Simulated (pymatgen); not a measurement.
# Site occupancy in a powder pattern: S for O in AlHO₂

AlHO₂ in the orthorhombic space group Pmn2₁; a = 2.832 Å, b = 4.224 Å and c = 4.712 Å. Kinematic patterns for neutrons of 1.5402 Å, with 50 % of the O atoms replaced at random by S. Each pattern is scaled to its strongest line.

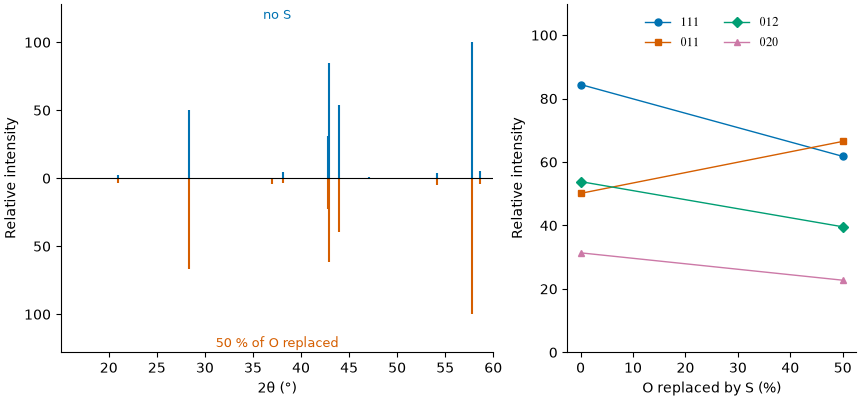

(111) at 42.93° changes most, from 84 % of the strongest line to 62 %. For neutrons O has a scattering length of 5.8 fm and S one of 2.8 fm, so the site's average goes to 4.3 fm. The cell was kept fixed, so the lines stay where they are; in a real solid solution the lattice constants would change too and shift them.

Unless a measurement is named, the values are calculated.

Measured cost of the runs behind these results (pymatgen, neutron powder pattern, AlHO2): 2 runs, 1.6 to 1.7 s each, on 1 thread of AMD EPYC 9R45 (Zen 5), shared host.
